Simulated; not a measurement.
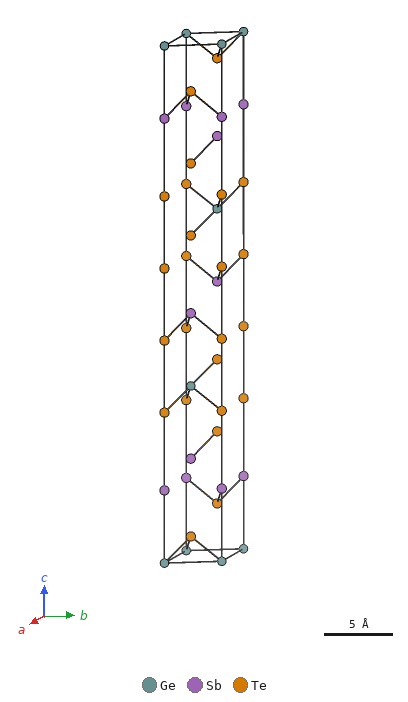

The structure as given in the input (ball-and-stick view of the cell 3 times as large as that of the calculation, set on its symmetry axes, seen slightly off an axis). An atom can appear more than once, as a periodic image.

**Run report: GeSb₂Te₄, single-point calculation**

The run: single-point calculation of GeSb₂Te₄ (7 atoms in the cell). Method and program: DFT PBEsol, scalar-relativistic, plane waves, PAW, no spin polarisation.

The structure derives from a Materials Project entry. Figures and captions count atoms from 1; the log counts them from 0 in places.

Input file:
```yaml
crystal:
  lattice:
    - [2.1592890373, 1.246666107, 13.2280394098]
    - [-2.1592890373, 1.246666107, 13.2280394098]
    - [0.0, -2.4933322139, 13.2280394098]
  atoms:
    - { symbol: Ge, position: [0.0, 0.0, 0.0] }
    - { symbol: Sb, position: [0.140589, 0.140589, 0.140589] }
    - { symbol: Sb, position: [0.859411, 0.859411, 0.859411] }
    - { symbol: Te, position: [0.430317, 0.430317, 0.430317] }
    - { symbol: Te, position: [0.569683, 0.569683, 0.569683] }
    - { symbol: Te, position: [0.291028, 0.291028, 0.291028] }
    - { symbol: Te, position: [0.708972, 0.708972, 0.708972] }
basis:
  ecutwfc: 420
kpoints:
  mp_grid: { grid: [6, 6, 6] }
hamiltonian:
  xc: pbesol
scf:
  occupations: { method: gaussian, width: 0.1 }
output:
  forces: true
  stress: true
  eigenvalues: true
```

Hardware: 2 threads of Arm Neoverse V2, 24 GiB of memory available, shared host.

Command:
```bash
dft run input.yaml --threads 2 --pin off --max-ram 5120MiB --backend cpu --events-out ev --progress --plain --runs-dir out
```

What the program printed:
```
basis.fft_grid_basis auto: the FFT boxes are laid along the combinations [[1, 0, -1], [0, 1, -1], [0, 0, 1]] of the cell's own vectors, 4.319, 4.319 and 13.461 Å long. The dense box has 30×30×90 points. Along the cell's own vectors, as sized, it would have 90×90×90, 9.00 times as many. Of the 12 symmetry operations that the crystal satisfies within crystal.symmetry.tolerance (time reversal apart; of a slab, those that keep its plane) the dense box along the cell's own vectors carries 12, and the one as laid loses 8 of those. basis.fft_grid_basis: typed keeps the cell's own vectors: state it where this run's energies or levels are differenced outside the engine with another run's, or held beside a run that keeps those vectors.
Engine: dft, aarch64-unknown-linux-gnu
Pseudopotentials: kind: paw
Pseudopotential: Ge, paw, valence charge 14, recommended cutoff 420 eV (normal), Ge.paw
Pseudopotential: Sb, paw, valence charge 15, recommended cutoff 420 eV (normal), Sb.paw
Pseudopotential: Te, paw, valence charge 16, recommended cutoff 420 eV (normal), Te.paw
Functional definition: PBEsol
  exchange = pbesol_x
  correlation = pbesol_c
Crystal: 7 atoms, lattice volume = 213.652 Å³
Basis set: ecut = 420 eV, 4191 PW (Γ), FFT grids on a1−a3, a2−a3, a3, exchange–correlation on 60×60×180 points (8 copies of the dense FFT grid, shifted against one another)
Bands: 65, of which v1, the nominal top of the filled ones, is band 54 counted from 1 (53 counted from 0)
Symmetry: 12 space group operations
Space group: R-3m (ITA 166), of the structure as read, at distance tolerance 6.0e-5 Å
k-points: 32 of 216
Non-local potential: Ge, projectors of the file, l = 0: 2, l = 1: 2, l = 2: 3, l = 3: 1
Non-local potential: Sb, projectors of the file, l = 0: 2, l = 1: 2, l = 2: 2, l = 3: 2
Non-local potential: Te, projectors of the file, l = 0: 2, l = 1: 2, l = 2: 2, l = 3: 2
PAW form: soft (Blöchl's): semilocal exchange-correlation on the pseudo side does not see the compensation charge
PAW frozen core: Ge, regenerated for the run's functional, and the local potential with it (the file was generated under x = pbe(κ = 0.804, μ = 0.2195149727645171), c = pbe(β = 0.06672455060314922))
PAW frozen core: Sb, regenerated for the run's functional, and the local potential with it (the file was generated under x = pbe(κ = 0.804, μ = 0.2195149727645171), c = pbe(β = 0.06672455060314922))
PAW frozen core: Te, regenerated for the run's functional, and the local potential with it (the file was generated under x = pbe(κ = 0.804, μ = 0.2195149727645171), c = pbe(β = 0.06672455060314922))
PAW one-centre angular grid: Ge, 590 points (default); XC on 64 Gauss nodes
PAW one-centre angular grid: Sb, 590 points (default); XC on 64 Gauss nodes
PAW one-centre angular grid: Te, 590 points (default); XC on 64 Gauss nodes
Initial density: superposition of atomic densities (neutral atoms: chi_scale 0, normalization atom), corrected by the library's trained network
Initial wavefunctions: pseudopotential atomic-orbital guess
Functional: x = pbesol(κ = 0.804, μ = 0.12345679012345678), c = pbesol(β = 0.046)
SCF iter   1: F=—  HF=-44675.699687 eV  |F-HF|=—  |Δ(HF+E_count)|=         —  Δρ=3.10e-3  dr2=1.24e-1  ethr=1.77e-3  ⟨swp⟩=8.3  Hψ=8292  notcnv=0  defer=2
preconditioner: auto → Kerker (q_TF=auto, 2.435 Å⁻¹)  [metal: Δε(μ)=0.025 eV  Ē_g=8.180 eV  σ=0.100 eV  W_gap=0.14  n_scr=58 (ndim 8)  ℏωp=15.7 eV  f_vac=0.009  D(μ)=1.85/eV (n_scr^D=4)]
SCF iter   2: F=—  HF=-44675.684880 eV  |F-HF|=—  |Δ(HF+E_count)|=   1.48e-2  Δρ=1.68e-3  dr2=4.28e-2  ethr=1.15e-4  ⟨swp⟩=1.5  Hψ=2431  notcnv=0  defer=6
SCF iter   3: F=—  HF=-44675.680756 eV  |F-HF|=—  |Δ(HF+E_count)|=   4.12e-3  Δρ=4.12e-4  dr2=2.98e-3  ethr=3.96e-5  ⟨swp⟩=1.7  Hψ=2073  notcnv=0  defer=6
SCF iter   4: F=—  HF=-44675.680503 eV  |F-HF|=—  |Δ(HF+E_count)|=   2.53e-4  Δρ=2.06e-4  dr2=5.82e-4  ethr=2.76e-6  ⟨swp⟩=2.3  Hψ=2756  notcnv=0  defer=6
SCF iter   5: F=—  HF=-44675.680444 eV  |F-HF|=—  |Δ(HF+E_count)|=   5.87e-5  Δρ=9.91e-5  dr2=8.61e-5  ethr=5.39e-7  ⟨swp⟩=2.0  Hψ=2427  notcnv=0  defer=6
SCF iter   6: F=—  HF=-44675.680366 eV  |F-HF|=—  |Δ(HF+E_count)|=   7.89e-5  Δρ=6.05e-5  dr2=1.97e-5  ethr=7.97e-8  ⟨swp⟩=2.0  Hψ=2763  notcnv=0  defer=6
SCF iter   7: F=—  HF=-44675.680357 eV  |F-HF|=—  |Δ(HF+E_count)|=   8.90e-6  Δρ=2.33e-5  dr2=1.78e-6  ethr=1.83e-8  ⟨swp⟩=2.0  Hψ=2749  notcnv=0  defer=6
SCF iter   8: F=—  HF=-44675.680357 eV  |F-HF|=—  |Δ(HF+E_count)|=   4.02e-7  Δρ=7.01e-6  dr2=1.36e-7  ethr=1.65e-9  ⟨swp⟩=2.2  Hψ=3213  notcnv=0  defer=6
SCF iter   9: F=-44675.680357 eV  HF=-44675.680357 eV  |F-HF|=1.03e-8  |Δ(HF+E_count)|=   2.97e-9  Δρ=2.57e-6  dr2=2.53e-8  ethr=9.26e-11  ⟨swp⟩=10.8  Hψ=9072  notcnv=0
SCF 1 converged in 9 iterations: F = -44675.680357 eV  dr2 = 2.53e-8
  greatest PAW one-centre occupation: 0.998 electrons in one spin orbital (limit 2), on the Ge atom at site 0 (counted from 0), in its partial waves of l = 2
SCF converged after 9 iterations
Free energy (F): -44675.680357 eV
Harris-Foulkes:  -44675.680357 eV  (|F-HF|=1.03e-8)
Internal energy: -44675.669695 eV  (E = F + TS)
E sigma→0 (E₀):  -44675.675026 eV
Entropy (-TS):   -0.010662 eV (-1.523 meV/atom)
Fermi energy:    9.268313 eV
--- Per-component energies (eV) ---
  E_band       = -1522.892132
  E_kinetic    = 1243.104134
  E_local      = -10403.851188  (includes V_loc(G=0)·N_el)
  E_nonlocal   = -89.248404
  E_hartree    = 5604.550758
  E_xc         = -841.573657
  E_vxc        = -671.889158  (∫ρ·V_xc dr)
  E_paw        = -29310.381340  (= ΣΔE_a)
  E_vpaw       = -2810.095942  (= ΣTr[D̂ρ^β])
  E_aug_tail   = -0.000484  (compensation charges beyond the density's cutoff)
  E_ewald      = -10881.350427
  E_core_change = 3.080911  (= ΣΔE_core)
  E_smearing   = -0.010662  (= −TS)
  E_closure    = -0.000000  (closes the sum)
  Σ components = -44675.680357   (vs F -44675.680357, Δ=0.00e0)
--- Forces (eV/Å), atoms counted from 1 ---
  atom   1  Ge     0.00000000     0.00000000     0.00000000
  atom   2  Sb     0.00000000    -0.00000000    -0.02104916
  atom   3  Sb     0.00000000     0.00000000     0.02104916
  atom   4  Te     0.00000000    -0.00000000    -0.00946398
  atom   5  Te     0.00000000     0.00000000     0.00946398
  atom   6  Te     0.00000000     0.00000000     0.10054940
  atom   7  Te     0.00000000    -0.00000000    -0.10054940
  max |Σ_I F_I| component: 4.63e-18 eV/Å
--- Stress (GPa, compression-positive) ---
       -2.541424       0.000000      -0.000000
        0.000000      -2.541424      -0.000000
       -0.000000      -0.000000      -2.758108
  P = ⅓ Tr σ = -2.6137 GPa (-26.137 kbar)
--- Band table (eV; the first three rows and the last of 32) ---
  k-point 0: bands = ["-28.2573", "-28.2572", "-28.2545", "-28.2545", "-28.2545", "-28.2545", "-28.2535", "-28.2535", "-28.2535", "-28.2535", "-27.3856", "-27.3854", "-27.3798", "-27.3798", "-27.3789", "-27.3789", "-27.3614", "-27.3614", "-27.3614", "-27.3614", "-20.0478", "-20.0478", "-20.0185", "-20.0185", "-20.0177", "-19.9913", "-19.9913", "-19.9874", "-19.9688", "-19.9688", "-15.3708", "-15.3708", "-15.3669", "-15.3651", "-15.3651", "-4.0274", "-3.6495", "-2.7546", "-1.4588", "-0.4457", "2.1878", "2.7734", "6.8398", "6.9907", "6.9907", "7.0573", "7.0573", "7.1060", "8.0377", "8.0377", "8.1983", "8.1983", "8.3241", "9.1010", "9.3520", "9.3520", "9.9291", "10.4368", "10.4368", "10.6495", "11.5691", "11.7803", "11.7803", "13.7331", "13.9560"]
  k-point 1: bands = ["-28.2571", "-28.2571", "-28.2546", "-28.2546", "-28.2545", "-28.2545", "-28.2534", "-28.2534", "-28.2531", "-28.2531", "-27.3854", "-27.3852", "-27.3799", "-27.3798", "-27.3791", "-27.3789", "-27.3614", "-27.3613", "-27.3611", "-27.3610", "-20.0472", "-20.0442", "-20.0189", "-20.0159", "-20.0148", "-19.9925", "-19.9921", "-19.9886", "-19.9734", "-19.9688", "-15.3714", "-15.3706", "-15.3666", "-15.3652", "-15.3648", "-3.7921", "-3.4444", "-2.5337", "-1.3690", "-0.3732", "1.8272", "2.4767", "5.4595", "5.9478", "6.2131", "6.4308", "6.6599", "6.9454", "7.1780", "7.6449", "7.9001", "8.4654", "8.8149", "9.1718", "9.3957", "9.7389", "9.8353", "11.2299", "11.2731", "11.6711", "11.8380", "11.8582", "12.6195", "12.9905", "13.9764"]
  k-point 2: bands = ["-28.2568", "-28.2568", "-28.2548", "-28.2547", "-28.2546", "-28.2546", "-28.2533", "-28.2533", "-28.2524", "-28.2524", "-27.3850", "-27.3849", "-27.3802", "-27.3800", "-27.3794", "-27.3788", "-27.3614", "-27.3613", "-27.3604", "-27.3603", "-20.0461", "-20.0348", "-20.0197", "-20.0096", "-20.0073", "-19.9980", "-19.9960", "-19.9897", "-19.9838", "-19.9689", "-15.3727", "-15.3704", "-15.3662", "-15.3651", "-15.3641", "-3.1492", "-2.9007", "-1.9897", "-1.2649", "-0.4077", "0.8890", "1.8148", "4.2003", "4.5600", "5.5444", "5.7988", "6.0367", "6.0532", "6.8671", "7.2893", "7.3766", "7.9732", "8.0060", "8.1559", "9.9270", "10.3053", "10.8190", "11.3723", "11.3889", "11.9514", "12.2005", "12.8716", "12.8765", "13.3145", "14.2496"]
  k-point 31: bands = ["-28.2572", "-28.2572", "-28.2545", "-28.2545", "-28.2545", "-28.2545", "-28.2535", "-28.2535", "-28.2535", "-28.2535", "-27.3856", "-27.3853", "-27.3798", "-27.3798", "-27.3789", "-27.3789", "-27.3614", "-27.3614", "-27.3614", "-27.3614", "-20.0478", "-20.0478", "-20.0185", "-20.0185", "-20.0177", "-19.9913", "-19.9913", "-19.9874", "-19.9688", "-19.9688", "-15.3708", "-15.3708", "-15.3669", "-15.3651", "-15.3651", "-3.9459", "-3.8046", "-2.4678", "-1.8900", "-0.0406", "1.6395", "3.2135", "6.4371", "6.9981", "6.9981", "7.0501", "7.0501", "7.5605", "7.9330", "7.9330", "8.1281", "8.4128", "8.4128", "9.1016", "9.1016", "9.4517", "9.4898", "10.8247", "10.8247", "11.0442", "11.3099", "11.4664", "11.4664", "13.6627", "14.3295"]
```

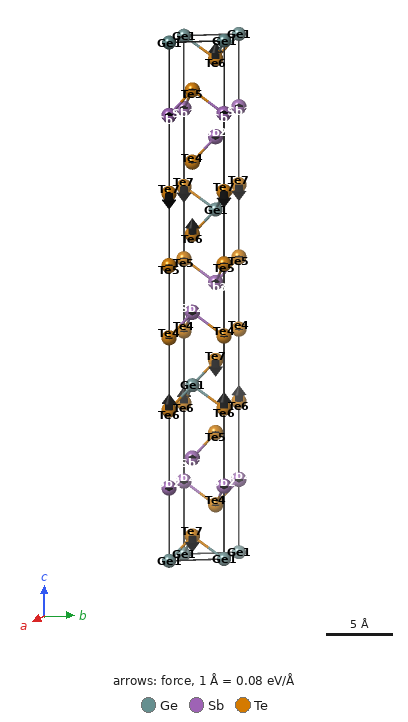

Forces on the atoms as black arrows (ball-and-stick view of the cell 3 times as large as that of the calculation, set on its symmetry axes, seen slightly off an axis; atoms are numbered from 1 in the order of the input). The largest act on Te6, Te7 (0.10 eV/Å). The geometry is not a stationary point of this energy.

Key numbers:

- outcome: converged
- space group (tolerance 0.01 Å): R-3m (166)
- electrons treated: 108
- free energy: −44675.6804 eV
- Fermi energy: 9.268 eV
- gap on the k-point mesh: none (metallic)
- pressure: −2.61 GPa
- largest force (length of the vector): 0.101 eV/Å
- wall time: 9.6 s (CPU time 19 s)
- peak memory: 0.7 GiB
